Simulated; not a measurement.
# The band structure of TlCl

TlCl in the cubic space group Pm3̄m, a = 3.834 Å. These bands were computed with PBE (a plane-wave cutoff of 420 eV and 6 × 6 × 6 k-points). Dots are the computed points. Zero is the top of the valence band.

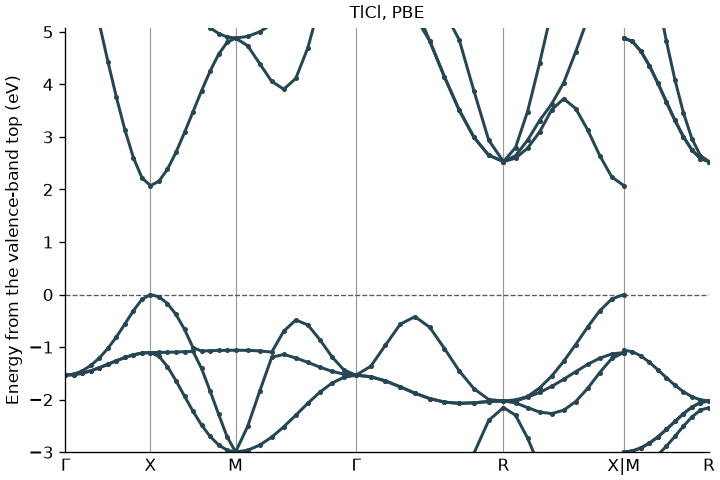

Both band edges lie at X on this path. The gap is 2.07 eV and direct on this path, to within 0.01 eV. Gaps from PBE tend to fall short of measured ones, often by a third or more. The run leaves out spin–orbit coupling, which for Tl splits and shifts bands noticeably.

| point | highest filled (eV) | lowest empty (eV) | difference (eV) |
| --- | --- | --- | --- |
| Γ | −1.54 | 7.79 | 9.32 |
| X | 0.00 | 2.07 | 2.07 |
| M | −1.06 | 4.88 | 5.94 |
| R | −2.02 | 2.53 | 4.56 |

Some of these levels lie outside the frame of the plot.

Run time: 1.7 s on 4 threads of Intel Xeon Platinum 8488C (Sapphire Rapids), shared host (SCF and bands, PBE, TlCl, 2 atoms, k-mesh 6×6×6, cutoff 420 eV).
